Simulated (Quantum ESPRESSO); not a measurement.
# InP (F-43m): converging a phonon run, part 4 of 4

Which settings are enough for the phonons of InP (F-43m)?

Quantum ESPRESSO 7.5; DFT LDA, scalar-relativistic, plane waves, PseudoDojo norm-conserving pseudopotentials.

So far. Step 16 (Linear response at Γ, k mesh 12×12×12): The highest optical mode without the LO-TO term lies at 304.2 cm⁻¹, -0.0 from the run before. Step 18 (Zone-centre response, k mesh 14×14×14): The highest optical mode without the LO-TO term lies at 304.2 cm⁻¹, -0.0 from the run before. The relaxed cell has a = 5.823 Å (conventional setting).

The database entry behind the starting cell differs from later determinations by our own check (0.1 to 0.3 % short, probably kX units), so it need not match the best structure at ambient conditions.

**19. Ground state, k mesh 16×16×16**

scf.in

```
&CONTROL
  calculation = 'scf'
  prefix      = 'x'
  outdir      = './tmp'
  pseudo_dir  = './pseudo'
  tprnfor     = .true.
  tstress     = .true.
/
&SYSTEM
  ibrav       = 2
  celldm(1)   = 11.0029994
  nat         = 2
  ntyp        = 2
  ecutwfc     = 77.0
  occupations = 'fixed'
  nbnd        = 11
/
&ELECTRONS
  conv_thr         = 1.0d-12
  mixing_beta      = 0.7
  electron_maxstep = 100
/
ATOMIC_SPECIES
 In    114.8180  In.upf
 P      30.9738  P.upf
ATOMIC_POSITIONS crystal
 In     0.000000000   0.000000000   0.000000000
 P      0.250000000   0.250000000   0.250000000
K_POINTS automatic
 16 16 16 0 0 0
```

Command:

```sh
> OMP_NUM_THREADS=1 mpirun -n 8 pw.x -nk 8 -in scf.in > scf.out
```

What it wrote:

```text
[banners, grids, parts of the stress and lines that vanish by symmetry left out]
[banner, memory and clock lines left out]
Program PWSCF v.7.5

[...]
kinetic-energy cutoff     =      77.0000  Ry
     charge density cutoff     =     308.0000  Ry
     scf convergence threshold =      1.0E-12
[...]
Exchange-correlation= SLA  PW   NOGX NOGC
                           (   1   4   0   0   0   0   0)
[...]
24 Sym. Ops. (no inversion) found
[...]
number of k points=   145
[...]
End of self-consistent calculation
[...]
highest occupied, lowest unoccupied level (ev):     7.1375    7.7327
!    total energy              =    -146.43887683 Ry
[...]
convergence has been achieved in  10 iterations
[...]
atom    1 type  1   force =     0.00000000    0.00000000   -0.00000000
     atom    2 type  2   force =     0.00000000    0.00000000    0.00000000
     Total force =     0.000000     Total SCF correction =     0.000000
[...]
total   stress  (Ry/bohr**3)                   (kbar)     P=        0.06
[...]
XML data file, charge density, pseudopotentials, collected wavefunctions
```

The job ended after 20 s (8 MPI ranks of Arm Neoverse V1, shared host; 2.6 min of CPU time).

**20. Linear response at Γ, k mesh 16×16×16**

It starts from a fresh copy of the ground state of step 19.

ph.in

```
phonons
&INPUTPH
  prefix = 'x'
  outdir = './tmp'
  fildyn = 's.dyn'
  tr2_ph = 1.0d-18
  epsil  = .true.
/
0.000000000000 0.000000000000 0.000000000000
```

Command:

```sh
> OMP_NUM_THREADS=1 mpirun -n 8 ph.x -nk 8 -in ph.in > ph.out
```

What it wrote:

```text
[banners, grids, parts of the stress and lines that vanish by symmetry left out]
[banner, memory and clock lines left out]
Program PHONON v.7.5

[...]
Exchange-correlation= PW
                           (   1   4   0   0   0   0   0)
[...]
kinetic-energy cut-off    =      77.0000  Ry
     charge density cut-off    =     308.0000  Ry
     convergence threshold     =      1.0E-18
[...]
Exchange-correlation= PW
                           (   1   4   0   0   0   0   0)
[...]
q = (   0.0000000   0.0000000   0.0000000 )
     25 Sym.Ops. (with q -> -q+G )
     G cutoff =  944.5243  (  30467 G-vectors)     FFT grid: ( 45, 45, 45)
     number of k points=   145
[...]
Mode symmetry, T_d (-43m)  point group:
[...]
Dielectric constant
[...]
End of electric fields calculation
          Dielectric constant in cartesian axis
          (      12.113596095       0.000000000      -0.000000000 )
[...]
Ey  (       -0.00000        2.46298        0.00000 )
      Ez  (       -0.00000        0.00000        2.46298 )
           atom    2  P     Mean Z*:       -2.46832
      Ex  (       -2.46832       -0.00000       -0.00000 )
      Ey  (       -0.00000       -2.46832       -0.00000 )
      Ez  (       -0.00000       -0.00000       -2.46832 )
          Effective charges Sum: Mean:       -0.00533
[...]
Effective charges (d Force / dE) in cartesian axis with asr applied:
           atom    1  In    Mean Z*:        2.46565
[...]
atom    2  P     Mean Z*:       -2.46565
[...]
q = (    0.000000000   0.000000000   0.000000000 )
[...]
freq (    1) =       0.057023 [THz] =       1.902092 [cm-1]
     freq (    2) =       0.057023 [THz] =       1.902092 [cm-1]
     freq (    3) =       0.057023 [THz] =       1.902092 [cm-1]
     freq (    4) =       9.119550 [THz] =     304.195450 [cm-1]
     freq (    5) =       9.119550 [THz] =     304.195450 [cm-1]
     freq (    6) =       9.119550 [THz] =     304.195450 [cm-1]
[...]
Mode symmetry, T_d (-43m)  point group:
     freq (   1-   3) =          1.9  [cm-1]   --> T_2  G_15 P_4   I+R
     freq (   4-   6) =        304.2  [cm-1]   --> T_2  G_15 P_4   I+R
```

It took 8.3 min on 8 MPI ranks; 66 min of CPU time.

The highest optical mode without the LO-TO term lies at 304.2 cm⁻¹, +0.0 from the run before.

**21. The series together: k divisions**

No sum rule. Series, by row:

```tsv
k divisions (longest)	mode 1 (cm⁻¹)	mode 2 (cm⁻¹)	mode 3 (cm⁻¹)	mode 4 (cm⁻¹)	mode 5 (cm⁻¹)	mode 6 (cm⁻¹)	mean ε∞	pressure (GPa)	CPU time (s)
4	-0.88	-0.88	-0.88	305.9	305.9	305.9	73.11	0.19	268.1
6	1.74	1.74	1.74	304.5	304.5	304.5	28.35	-0.01	469.6
8	-1.17	-1.17	-1.17	304.3	304.3	304.3	18.13	-0.01	884.8
10	0.82	0.82	0.82	304.2	304.2	304.2	14.63	0	1308
12	1.67	1.67	1.67	304.2	304.2	304.2	13.17	0	1931
14	-0.95	-0.95	-0.95	304.2	304.2	304.2	12.47	0.01	2766
16	1.9	1.9	1.9	304.2	304.2	304.2	12.11	0.01	4117
```

Shifts of the modes along the series. Table of frequency less that of the tightest run, optical mode 1 by k divisions:

```tsv
k divisions	frequency less that of the tightest run, optical mode 1 (cm⁻¹)
4.00	1.65
6.00	0.31
8.00	0.08
10.00	0.03
12.00	0.01
14.00	0
16.00	0
```

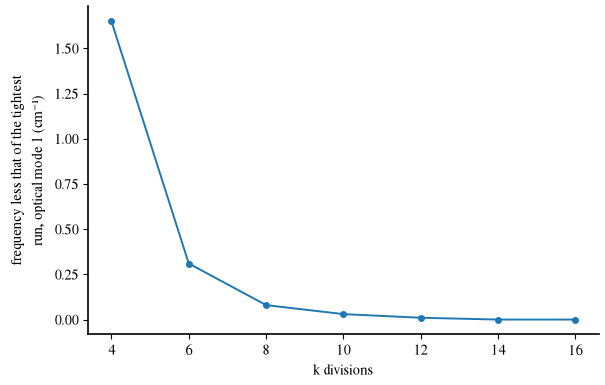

Frequency less that of the tightest run, optical mode 1 against k divisions.

The optical modes lie up to 1.7 cm⁻¹ from the reference run of the series, and 0.00 cm⁻¹ in the run next to it. These are the frequencies of ph.x before the sum rule.

**22. What came out**

```yaml
space_group_after_relaxation: F-43m
volume_per_atom: 24.7 Å³
gap_on_the_k_mesh: 0.595 eV
highest_optical_zone_centre_mode_no_lo_to_term: 304.2 cm⁻¹
highest_mode_moved_by_the_lo_to_term_probably_not_converged_in_the_k_mesh: 334.1 cm⁻¹
mean_high_frequency_dielectric_constant_probably_not_converged_in_the_k_mesh: 13.2
largest_born_charge_in_size_third_of_the_trace_probably_not_converged_in_the_k_mesh: 2.49 e
mean_static_dielectric_constant_probably_not_converged_in_the_k_mesh: 15.9
imaginary_optical_modes_at_the_zone_centre_no_q_mesh_in_this_session: none
shift_between_the_two_tightest_values_of_k_divisions: 0 cm⁻¹
```

**Reading.** The step to the tightest k divisions moves no mode (acoustic ones at Γ apart) by more than 0.05 cm⁻¹, and from k divisions 6 on these modes hold within 1 cm⁻¹ of the tightest run. Over the series in k divisions the highest listed mode runs from 304.2 to 305.9 cm⁻¹ and the CPU time spans a factor of 15. At the LDA level the optical modes of InP (F-43m) at the zone centre (no LO-TO term) lie at 304 cm⁻¹. Along the directions run, the highest mode that the macroscopic field moves lies at 334 cm⁻¹. Lattice motion raises the mean dielectric constant from 13.17 to 15.89. ε∞, the Born charges and what follows from them are probably not converged in the k mesh. The Lyddane-Sachs-Teller relation holds: (ωLO/ωTO)² is 1.21 and ε₀/ε∞ is 1.21. These are harmonic frequencies at zero temperature: anharmonic shifts and linewidths and thermal expansion are left out.

Computed beside measured:

```
             quantity  measured  LDA PseudoDojo norm-conserving, Quantum ESPRESSO
Raman mode, TO (cm⁻¹)     306.9                                      304 (-0.9 %)
```

Measured values from pmc:9331096 (2022).

How well it matches: The Raman mode is off by -0.9 %: good agreement. The grades are ours: good and fair within 3 and 7 % for the Raman mode. Zero-point motion and thermal expansion are not in the computed Raman mode. Limits of convergence are named above.

[Host names and launcher messages were left out of these logs when they were recorded.]

[Logs are printed without paths, hosts, clocks, repeated set-up lines and the standing remarks that a program may print on its own settings, such as how far it seeks lower states.]

[Hosts, paths, dates, database ids (printed as entryN), source tags and the programs' standing remarks are cut or masked in the printed files.]
